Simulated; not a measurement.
# C₂H+ (triplet): one geometry, many settings

What do other methods and options give for C₂H+ (triplet) at this geometry, and how long do they take?

Method: the settings change from run to run; program: unnamed code, Gaussian basis.

9 further runs of the same task are left out: 3 that didn't finish, 6 set aside as unsound or not needed. Runs told in other sessions of the task aren't counted.

**1. The geometry**

The geometry is a PBE0/def2-TZVP stationary point (not a proven minimum) of the parent state, kept for this charge and spin.

3 atoms, charge 1, spin multiplicity 3.

Atoms are counted from 1 here; the program's logs count them from 0.

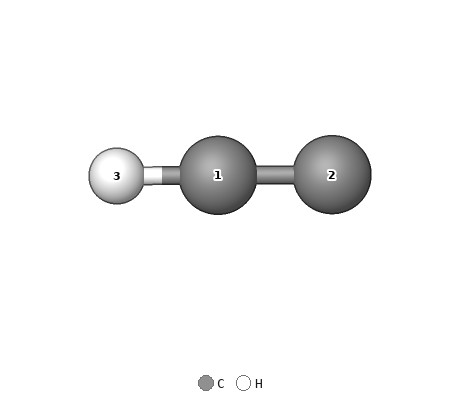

The structure; carbon grey, hydrogen white; atoms are numbered from 1 in the order of the file.

**2. MRCISD+Q(8,6)/6-31G***

Contents of in.yaml:

```yaml
crystal:
  periodic: [false, false, false]
  atoms:
    - {symbol: C, position_ang: [0.000000, 0.000000, 0.044733]}
    - {symbol: C, position_ang: [0.000000, 0.000000, -1.155483]}
    - {symbol: H, position_ang: [0.000000, 0.000000, 1.110750]}
basis:
  gaussian: {orbitals: "6-31G*"}
total_charge: 1
magnetization: {spin_polarized: false, initial_magnetization: 2}
correlation: {method: fic_mrcisd_q, electrons: valence, active_space: {window: {electrons: 8, orbitals: 6}}}
```

Launch:

```bash
dft run in.yaml --threads 1 --pin off --events-out ev --progress --plain --max-ram 2393MiB
```

The program printed:

```text
Functional definition: HF
  name "HF"
  cite "Fock, Z. Phys. 61, 126 (1930) doi:10.1007/BF01340294"
  parent pbe
  exchange = exact_x
  correlation = 0
320 factors; integrals over basis functions are off by at most 6.4e-4 eV
mean field evaluation 1: about -2060.2421 eV, gradient 1.7e1 eV
mean field evaluation 2: about -2060.2596 eV, gradient 1.7e1 eV
mean field evaluation 4: about -2061.8109 eV, gradient 2.5e0 eV
mean field evaluation 8: about -2061.8672 eV, gradient 1.9e-1 eV
mean field evaluation 16: about -2060.8723 eV, gradient 1.8e0 eV
mean field evaluation 32: about -2061.8675 eV, gradient 4.1e-1 eV
mean field -2061.86816915 eV, -75.7722576319 hartree, gradient 1.6e-6 eV, S^2 2.000000; 5 other end points of the search recorded, 0 dependent functions left out
reference -2061.86816915 eV, -75.7722576319 hartree; 7, 5 occupied and 25, 27 virtual orbitals, 320 factors
state -2062.87749524 eV, -75.8093496815 hartree
contracted CI cycle   1: correlation 0.00000000 eV, 0.0000000000 hartree, residual 1.92e1 eV
contracted CI cycle   2: correlation -4.07854700 eV, -0.1498838378 hartree, residual 3.54e0 eV
contracted CI cycle   3: correlation -4.24265270 eV, -0.1559146110 hartree, residual 8.48e-1 eV
contracted CI cycle   4: correlation -4.25346018 eV, -0.1563117785 hartree, residual 2.20e-1 eV
contracted CI cycle   5: correlation -4.25417669 eV, -0.1563381098 hartree, residual 5.57e-2 eV
contracted CI cycle   6: correlation -4.25422781 eV, -0.1563399882 hartree, residual 1.71e-2 eV
contracted CI cycle   7: correlation -4.25423255 eV, -0.1563401627 hartree, residual 5.14e-3 eV
contracted CI cycle   8: correlation -4.25423294 eV, -0.1563401768 hartree, residual 1.38e-3 eV
state -2062.87749524 eV, -75.8093496815 hartree; corrected -2067.39754923 eV, -75.9754586017 hartree
Total energy: -2067.39754923 eV, -75.9754586017 hartree
```

Wall time 0.81 s (1 thread of Intel Xeon at 2.60GHz, shared host).

From the report: 48 determinants; active occupations 2.00, 2.00, 1.91, 1.00, 1.00, 0.09.

**3. MRCISD+Q(relaxed)(4,4)/6-31G**

Contents of in.yaml:

```yaml
crystal:
  periodic: [false, false, false]
  atoms:
    - {symbol: C, position_ang: [0.000000, 0.000000, 0.044733]}
    - {symbol: C, position_ang: [0.000000, 0.000000, -1.155483]}
    - {symbol: H, position_ang: [0.000000, 0.000000, 1.110750]}
basis:
  gaussian: {orbitals: 6-31G}
total_charge: 1
magnetization: {spin_polarized: false, initial_magnetization: 2}
correlation: {method: fic_mrcisd_q_relaxed, electrons: outside_noble_gas, active_space: {window: {electrons: 4, orbitals: 4}}}
```

Same command.

The program printed (excerpt; [...] marks lines left out):

```text
Functional definition: HF
  name "HF"
  cite "Fock, Z. Phys. 61, 126 (1930) doi:10.1007/BF01340294"
  parent pbe
[...]
286 factors; integrals over basis functions are off by at most 2.5e-4 eV
[...]
mean field -2060.97998479 eV, -75.7396174587 hartree, gradient 1.3e-6 eV, S^2 2.000000; 5 other end points of the search recorded, 0 dependent functions left out
reference -2060.97998479 eV, -75.7396174587 hartree; 7, 5 occupied and 13, 15 virtual orbitals, 286 factors
state -2062.01239182 eV, -75.7775577173 hartree
contracted CI cycle   1: correlation 0.00000000 eV, 0.0000000000 hartree, residual 1.33e1 eV
contracted CI cycle   2: correlation -2.65784147 eV, -0.0976738724 hartree, residual 2.64e0 eV
contracted CI cycle   3: correlation -2.79064607 eV, -0.1025543516 hartree, residual 9.34e-1 eV
contracted CI cycle   4: correlation -2.81031234 eV, -0.1032770735 hartree, residual 2.66e-1 eV
contracted CI cycle   5: correlation -2.81209187 eV, -0.1033424700 hartree, residual 1.06e-1 eV
contracted CI cycle   6: correlation -2.81233623 eV, -0.1033514503 hartree, residual 4.48e-2 eV
contracted CI cycle   7: correlation -2.81238428 eV, -0.1033532160 hartree, residual 1.47e-2 eV
contracted CI cycle   8: correlation -2.81238904 eV, -0.1033533911 hartree, residual 4.34e-3 eV
contracted CI cycle   9: correlation -2.81238940 eV, -0.1033534043 hartree, residual 1.41e-3 eV
contracted CI cycle  10: correlation -2.81238944 eV, -0.1033534055 hartree, residual 4.38e-4 eV
state -2062.01239182 eV, -75.7775577173 hartree; corrected -2064.98350698 eV, -75.8867441856 hartree
Total energy: -2064.98350698 eV, -75.8867441856 hartree
```

Run time: 0.54 s. Hardware: 1 thread of Intel Xeon at 2.60GHz, shared host.

From the report: 10 determinants; active occupations 1.90, 1.00, 1.00, 0.10.

**4. BCCD on ROHF/6-31++G****

Contents of in.yaml:

```yaml
crystal:
  periodic: [false, false, false]
  atoms:
    - {symbol: C, position_ang: [0.000000, 0.000000, 0.044733]}
    - {symbol: C, position_ang: [0.000000, 0.000000, -1.155483]}
    - {symbol: H, position_ang: [0.000000, 0.000000, 1.110750]}
basis:
  gaussian: {orbitals: "6-31++G**", point_charges: [{charge: 1.00, position_ang: [4.871, -0.612, 0.035]}]}
total_charge: 1
magnetization: {spin_polarized: false, initial_magnetization: 2}
correlation: {method: bccd, electrons: valence}
accuracy: high
```

The command is unchanged.

The program printed (excerpt; [...] marks lines left out):

```text
Functional definition: HF
  name "HF"
  cite "Fock, Z. Phys. 61, 126 (1930) doi:10.1007/BF01340294"
  parent pbe
[...]
772 factors; integrals over basis functions are off by at most 3.3e-9 eV
[...]
mean field -2059.13397864 eV, -75.6717779840 hartree, gradient 2.3e-8 eV, S^2 2.000000; 9 other end points of the search recorded, 0 dependent functions left out
[...]
determinant -2059.13397864 eV, -75.6717779840 hartree, with singles and doubles -2064.61858406 eV, -75.8733335153 hartree
determinant -2059.06485183 eV, -75.6692376203 hartree, with singles and doubles -2064.55591745 eV, -75.8710305599 hartree
determinant -2058.09434428 eV, -75.6335721257 hartree, with singles and doubles -2063.30816207 eV, -75.8251763955 hartree
determinant -2058.06157851 eV, -75.6323680060 hartree, with singles and doubles -2063.39413806 eV, -75.8283359548 hartree
determinant -2059.13397864 eV, -75.6717779840 hartree, with singles and doubles -2064.61944988 eV, -75.8733653336 hartree
determinant -2059.06485183 eV, -75.6692376203 hartree, with singles and doubles -2064.55673217 eV, -75.8710605004 hartree
2 core orbitals not correlated: weight in the atoms' cores, before any rotation towards them, 1.000 or more for the frozen orbitals, at most 0.000 for the correlated occupied ones
reference -2059.13397864 eV, -75.6717779840 hartree; 5, 3 occupied and 37, 39 virtual orbitals, 772 factors
second order -4.74494637 eV of doubles, -0.05937054 eV of singles
cycle   1  -5.47813480 eV  change    7.3e-3 eV  update   5.2e-3
[...]
cycle  28  -5.47690683 eV  change  -5.1e-10 eV  update  7.6e-10
Total energy: -2064.61088548 eV, -75.8730505977 hartree
```

Run time: 4.8 s. Hardware: 1 thread of Intel Xeon at 2.60GHz, shared host.

From the report: correlation -5.4769 eV; largest double amplitude 0.08.

**5. CCSD(T)/aug-cc-pVDZ**

Contents of in.yaml:

```yaml
crystal:
  periodic: [false, false, false]
  atoms:
    - {symbol: C, position_ang: [0.000000, 0.000000, 0.044733]}
    - {symbol: C, position_ang: [0.000000, 0.000000, -1.155483]}
    - {symbol: H, position_ang: [0.000000, 0.000000, 1.110750]}
basis:
  gaussian: {orbitals: aug-cc-pVDZ}
total_charge: 1
magnetization: {spin_polarized: false, initial_magnetization: 2}
hamiltonian: {xc: {name: PBE0}}
correlation: {method: ccsd_t, electrons: outside_noble_gas}
output: {forces: true}
```

Same command.

The program printed (excerpt; [...] marks lines left out):

```text
Functional definition: PBE0
  name "PBE0"
  cite "Adamo & Barone, J. Chem. Phys. 110, 6158 (1999) doi:10.1063/1.478522"
  cite "Perdew, Burke & Ernzerhof, Phys. Rev. Lett. 77, 3865 (1996) doi:10.1103/PhysRevLett.77.3865"
  parent pbe
[...]
565 factors; integrals over basis functions are off by at most 1.1e-3 eV
[...]
mean field -2070.46856230 eV, -76.0883162506 hartree, gradient 4.3e-6 eV, S^2 2.000000; 3 other end points of the search recorded, 0 dependent functions left out
[...]
2 core orbitals not correlated: weight in the atoms' cores, before any rotation towards them, 1.000 or more for the frozen orbitals, at most 0.000 for the correlated occupied ones
reference -2061.82644092 eV, -75.7707241478 hartree; 5, 3 occupied and 48, 50 virtual orbitals, 565 factors
second order -4.80553109 eV of doubles, -0.18195508 eV of singles
cycle   1  -5.31230043 eV  change   -3.3e-1 eV  update   5.3e-2
[...]
cycle  15  -5.53304286 eV  change   -1.2e-7 eV  update   2.7e-7
perturbative correction -0.19510877 eV, -0.0071701151 hartree
[...]
Total energy: -2067.55459256 eV, -75.9812298377 hartree
Atom 0 at     0.000000     0.000000     0.044733 Å, force    -0.000000     0.000000     6.919054 eV/Å
Atom 1 at     0.000000     0.000000    -1.155483 Å, force    -0.000000    -0.000000    -8.069146 eV/Å
Atom 2 at     0.000000     0.000000     1.110750 Å, force     0.000000    -0.000000     1.150092 eV/Å
Dipole moment:    -0.000000     0.000000     0.136733 e Å
```

Run time: 6 s. Hardware: 1 thread of Intel Xeon at 2.60GHz, shared host; peak memory 0.26 GiB.

From the report: correlation -5.7282 eV; T1 0.021; largest double amplitude 0.09. The orbitals are Kohn-Sham ones, so correlation energy and T1 don't compare with those on Hartree-Fock orbitals.

**6. MRCISD+Q(2,4)/6-31G**

Contents of in.yaml:

```yaml
crystal:
  periodic: [false, false, false]
  atoms:
    - {symbol: C, position_ang: [0.000000, 0.000000, 0.044733]}
    - {symbol: C, position_ang: [0.000000, 0.000000, -1.155483]}
    - {symbol: H, position_ang: [0.000000, 0.000000, 1.110750]}
basis:
  gaussian: {orbitals: 6-31G}
total_charge: 1
magnetization: {spin_polarized: false, initial_magnetization: 2}
correlation: {method: fic_mrcisd_q, electrons: all, active_space: {window: {electrons: 2, orbitals: 4}}}
```

Launched as before.

The program printed (excerpt; [...] marks lines left out):

```text
Functional definition: HF
  name "HF"
  cite "Fock, Z. Phys. 61, 126 (1930) doi:10.1007/BF01340294"
  parent pbe
[...]
286 factors; integrals over basis functions are off by at most 2.5e-4 eV
[...]
mean field -2060.97998479 eV, -75.7396174587 hartree, gradient 1.3e-6 eV, S^2 2.000000; 5 other end points of the search recorded, 0 dependent functions left out
reference -2060.97998479 eV, -75.7396174587 hartree; 7, 5 occupied and 13, 15 virtual orbitals, 286 factors
state -2061.07614131 eV, -75.7431511454 hartree
contracted CI cycle   1: correlation 0.00000000 eV, 0.0000000000 hartree, residual 1.56e1 eV
contracted CI cycle   2: correlation -3.40374953 eV, -0.1250854879 hartree, residual 3.29e0 eV
contracted CI cycle   3: correlation -3.63665508 eV, -0.1336446093 hartree, residual 1.07e0 eV
contracted CI cycle   4: correlation -3.65899161 eV, -0.1344654617 hartree, residual 2.80e-1 eV
[...]
contracted CI cycle   4: correlation -2.95233264 eV, -0.1084962234 hartree, residual 5.31e-1 eV
contracted CI cycle   5: correlation -2.95895477 eV, -0.1087395821 hartree, residual 2.37e-1 eV
contracted CI cycle   6: correlation -2.96025515 eV, -0.1087873702 hartree, residual 1.17e-1 eV
contracted CI cycle   7: correlation -2.96053960 eV, -0.1087978236 hartree, residual 4.26e-2 eV
contracted CI cycle   8: correlation -2.96057325 eV, -0.1087990602 hartree, residual 1.36e-2 eV
contracted CI cycle   9: correlation -2.96057643 eV, -0.1087991771 hartree, residual 4.75e-3 eV
contracted CI cycle  10: correlation -2.96057686 eV, -0.1087991928 hartree, residual 1.86e-3 eV
contracted CI cycle  11: correlation -2.96057693 eV, -0.1087991954 hartree, residual 8.01e-4 eV
state -2060.05755258 eV, -75.7057187001 hartree; corrected -2063.22376884 eV, -75.8220750016 hartree
state -2061.07614131 eV, -75.7431511454 hartree; corrected -2065.05155380 eV, -75.8892448600 hartree
Total energy: -2065.05155380 eV, -75.8892448600 hartree
```

It took 0.87 s on 1 thread of Intel Xeon at 2.60GHz, shared host.

From the report: 8 determinants; active occupations 1.00, 1.00, 0.00, 0.00.

**7. CISD/6-31G**

in.yaml, as its differences from that of step 6:

```diff
@@ -10,2 +10,4 @@
 magnetization: {spin_polarized: false, initial_magnetization: 2}
-correlation: {method: fic_mrcisd_q, electrons: all, active_space: {window: {electrons: 2, orbitals: 4}}}
+correlation: {active_space: {ras: {orbitals: [3, 2, 13], electrons: 8, max_holes: 2, max_particles: 2}, fixed_orbitals: true}}
+accuracy: high
+output: {forces: true}
```

Same command.

The program printed (excerpt; [...] marks lines left out):

```text
Functional definition: HF
  name "HF"
  cite "Fock, Z. Phys. 61, 126 (1930) doi:10.1007/BF01340294"
  parent pbe
[...]
456 factors; integrals over basis functions are off by at most 2.4e-9 eV
[...]
mean field -2060.98013970 eV, -75.7396231514 hartree, gradient 2.3e-8 eV, S^2 2.000000; 5 other end points of the search recorded, 0 dependent functions left out
reference -2060.98013970 eV, -75.7396231514 hartree; 7, 5 occupied and 13, 15 virtual orbitals, 456 factors
state -2064.69336771 eV, -75.8760817638 hartree
[...]
Total energy: -2064.69336771 eV, -75.8760817638 hartree
Atom 0 at     0.000000     0.000000     0.044733 Å, force    -0.000000    -0.000000     7.318365 eV/Å
Atom 1 at     0.000000     0.000000    -1.155483 Å, force    -0.000000    -0.000000    -8.017794 eV/Å
Atom 2 at     0.000000     0.000000     1.110750 Å, force     0.000000     0.000000     0.699429 eV/Å
Dipole moment:     0.000000     0.000000     0.137690 e Å
```

Run time: 0.81 s. Hardware: 1 thread of Intel Xeon at 2.60GHz, shared host.

From the report: 3,900 determinants.

**8. HF (UHF)/6-31G**

Contents of in.yaml:

```yaml
crystal:
  periodic: [false, false, false]
  atoms:
    - {symbol: C, position_ang: [0.000000, 0.000000, 0.044733]}
    - {symbol: C, position_ang: [0.000000, 0.000000, -1.155483]}
    - {symbol: H, position_ang: [0.000000, 0.000000, 1.110750]}
basis:
  gaussian: {orbitals: 6-31G, point_charges: [{charge: -0.50, position_ang: [4.139, 0.482, -0.680]}]}
total_charge: 1
magnetization: {spin_polarized: true, initial_magnetization: 2}
hamiltonian: {xc: hf}
scf: {lower_state_search: off}
output: {orbitals: {seedname: orbitals}}
```

The command is unchanged.

The program printed:

```text
Functional definition: HF
  name "HF"
  cite "Fock, Z. Phys. 61, 126 (1930) doi:10.1007/BF01340294"
  parent pbe
  exchange = exact_x
  correlation = 0
these checks for a lower state are left out or cut short: stability, starts, cluster_reference, orbital_swaps, neighbouring_geometries, increment
286 factors; integrals over basis functions are off by at most 2.5e-4 eV
mean field evaluation 1: about -2061.2145 eV, gradient 1.3e1 eV
mean field evaluation 2: about -2061.2281 eV, gradient 1.3e1 eV
mean field evaluation 4: about -2062.6447 eV, gradient 2.6e0 eV
mean field evaluation 8: about -2062.9519 eV, gradient 2.2e-1 eV
mean field -2062.95299834 eV, -75.8121243691 hartree, gradient 1.5e-6 eV, S^2 2.185596; 0 other end points of the search recorded, 0 dependent functions left out
reference -2062.95299834 eV, -75.8121243691 hartree; 7, 5 occupied and 13, 15 virtual orbitals, 286 factors
Total energy: -2062.95299834 eV, -75.8121243691 hartree
Checks for a lower state left out: stability, starts, cluster_reference, orbital_swaps, neighbouring_geometries, increment
```

Run time: 0.09 s. Hardware: 1 thread of Intel Xeon at 2.60GHz, shared host.

From the report: ⟨S²⟩ of the determinant 2.186 (pure triplet: 2.00).

**9. HF (UHF)/def2-SVPD**

in.yaml, as its differences from that of step 8:

```diff
@@ -7,3 +7,3 @@
 basis:
-  gaussian: {orbitals: 6-31G, point_charges: [{charge: -0.50, position_ang: [4.139, 0.482, -0.680]}]}
+  gaussian: {orbitals: def2-SVPD}
 total_charge: 1
```

Launched as before.

The program printed:

```text
Functional definition: HF
  name "HF"
  cite "Fock, Z. Phys. 61, 126 (1930) doi:10.1007/BF01340294"
  parent pbe
  exchange = exact_x
  correlation = 0
these checks for a lower state are left out or cut short: stability, starts, cluster_reference, orbital_swaps, neighbouring_geometries, increment
502 factors; their error is unknown
mean field evaluation 1: about -2058.4803 eV, gradient 1.5e1 eV
mean field evaluation 2: about -2059.8519 eV, gradient 6.6e0 eV
mean field evaluation 4: about -2060.2269 eV, gradient 1.4e0 eV
mean field evaluation 8: about -2060.3614 eV, gradient 1.0e-1 eV
mean field evaluation 16: about -2058.5278 eV, gradient 1.5e1 eV
mean field -2060.40904402 eV, -75.7186357724 hartree, gradient 8.2e-7 eV, S^2 2.147461; 0 other end points of the search recorded, 0 dependent functions left out
reference -2060.40904402 eV, -75.7186357724 hartree; 7, 5 occupied and 41, 43 virtual orbitals, 502 factors
Total energy: -2060.40904402 eV, -75.7186357724 hartree
Checks for a lower state left out: stability, starts, cluster_reference, orbital_swaps, neighbouring_geometries, increment
```

It took 0.15 s on 1 thread of Intel Xeon at 2.60GHz, shared host.

From the report: ⟨S²⟩ of the determinant 2.147 (pure triplet: 2.00).

**10. MRCISD+Q(4,5)/6-31G**

Contents of in.yaml:

```yaml
crystal:
  periodic: [false, false, false]
  atoms:
    - {symbol: C, position_ang: [0.000000, 0.000000, 0.044733]}
    - {symbol: C, position_ang: [0.000000, 0.000000, -1.155483]}
    - {symbol: H, position_ang: [0.000000, 0.000000, 1.110750]}
basis:
  gaussian: {orbitals: 6-31G, fitting: {mean_field: def2-universal-jkfit}}
total_charge: 1
magnetization: {spin_polarized: false, initial_magnetization: 2}
correlation: {method: fic_mrcisd_q, electrons: all, active_space: {window: {electrons: 4, orbitals: 5}}}
```

Same command.

The program printed (excerpt; [...] marks lines left out):

```text
Functional definition: HF
  name "HF"
  cite "Fock, Z. Phys. 61, 126 (1930) doi:10.1007/BF01340294"
  parent pbe
[...]
168 factors; integrals over basis functions are off by at most 2.3e-2 eV
[...]
mean field -2060.97972751 eV, -75.7396080039 hartree, gradient 2.9e-7 eV, S^2 2.000000; 5 other end points of the search recorded, 0 dependent functions left out
reference -2060.97972751 eV, -75.7396080039 hartree; 7, 5 occupied and 13, 15 virtual orbitals, 168 factors
state -2062.52538011 eV, -75.7964096892 hartree
contracted CI cycle   1: correlation 0.00000000 eV, 0.0000000000 hartree, residual 1.36e1 eV
contracted CI cycle   2: correlation -2.32276048 eV, -0.0853598733 hartree, residual 2.28e0 eV
contracted CI cycle   3: correlation -2.40010963 eV, -0.0882024022 hartree, residual 5.50e-1 eV
contracted CI cycle   4: correlation -2.40479435 eV, -0.0883745625 hartree, residual 1.56e-1 eV
contracted CI cycle   5: correlation -2.40521397 eV, -0.0883899831 hartree, residual 6.15e-2 eV
contracted CI cycle   6: correlation -2.40527713 eV, -0.0883923043 hartree, residual 2.20e-2 eV
contracted CI cycle   7: correlation -2.40528514 eV, -0.0883925984 hartree, residual 6.87e-3 eV
contracted CI cycle   8: correlation -2.40528593 eV, -0.0883926276 hartree, residual 2.16e-3 eV
contracted CI cycle   9: correlation -2.40528600 eV, -0.0883926301 hartree, residual 6.39e-4 eV
state -2062.52538011 eV, -75.7964096892 hartree; corrected -2065.03251527 eV, -75.8885452070 hartree
Total energy: -2065.03251527 eV, -75.8885452070 hartree
```

It took 0.63 s on 1 thread of Intel Xeon at 2.60GHz, shared host.

From the report: 24 determinants; active occupations 1.91, 1.00, 0.98, 0.09, 0.02.

**11. All runs side by side**

Where basis and cores are those of an earlier FCI/6-31G run (-2064.9899 eV), and the records show the same count of frozen orbitals and kind of state, the miss against it is given; a blank cell means that this couldn't be shown.

| level | correlated | functions | energy (eV) | from FCI (meV) | time |
| --- | --- | --- | --- | --- | --- |
| MRCISD+Q(8,6)/6-31G* | valence | 32 | -2067.3975 |  | 0.81 s |
| MRCISD+Q(relaxed)(4,4)/6-31G | outside noble gas | 20 | -2064.9835 | 6.4 | 0.54 s |
| BCCD on ROHF/6-31++G** (beside a point charge) | valence | 44 | -2064.6109 |  | 4.8 s |
| CCSD(T)/aug-cc-pVDZ (on PBE0 orbitals) | outside noble gas | 55 | -2067.5546 |  | 6 s |
| MRCISD+Q(2,4)/6-31G | all | 20 | -2065.0516 |  | 0.87 s |
| CISD/6-31G | outside noble gas | 20 | -2064.6934 | 296.5 | 0.81 s |
| HF (UHF)/6-31G (beside a point charge) |  | 20 | -2062.9530 |  | 0.09 s |
| HF (UHF)/def2-SVPD |  | 48 | -2060.4090 |  | 0.15 s |
| MRCISD+Q(4,5)/6-31G | all | 20 | -2065.0325 |  | 0.63 s |

**12. Summary of results**

```
quantity                                           value
    runs                                               9
quickest  HF (UHF)/6-31G (beside a point charge), 0.09 s
 slowest     CCSD(T)/aug-cc-pVDZ (on PBE0 orbitals), 6 s
```

**Reading.** Total energies in different bases, with other cores or another treatment of relativity can't be set against each other. CCSD(T)/aug-cc-pVDZ (on PBE0 orbitals) took 67 times as long as HF (UHF)/6-31G (beside a point charge); the jobs differ in more than the method. Among the correlated runs with a miss given, it spans +6 to +297 meV.
